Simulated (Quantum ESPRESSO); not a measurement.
# The crystal structure of RbAu

RbAu, cubic, space group Pm3̄m (No. 221); a = 4.196 Å. This is the relaxed structure, by PBE in Quantum ESPRESSO.

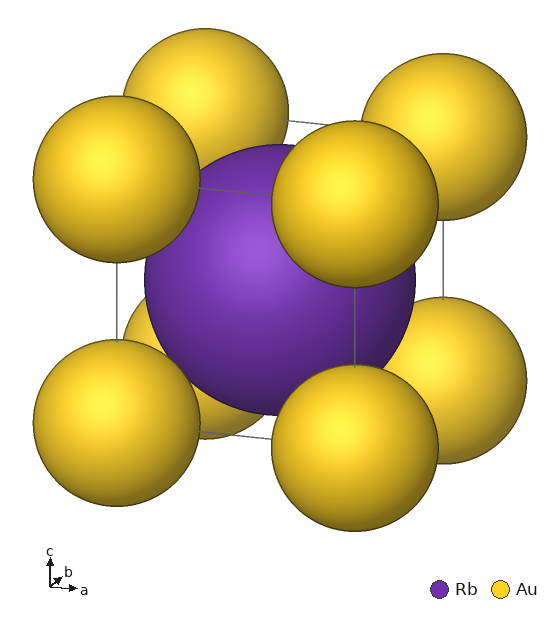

Balls are drawn so that nearest neighbours touch.

Around each Rb lie eight Au and six Rb, eight at 3.63 Å and six at 4.20 Å. Each Au has eight Rb neighbours, 3.63 Å away, at the corners of a regular cube.

With 1 formula unit in a cell of 73.9 Å³ the density is 6.35 g/cm³.

Measured cost: 61 s on 4 MPI ranks of Intel Xeon at 2.30GHz, shared host (Quantum ESPRESSO's pw.x, cell relaxation, PBE, RbAu, 2 atoms, k-mesh 6×6×6, cutoff 612.3 eV).

[This study's Quantum ESPRESSO runs used version 7.5.]
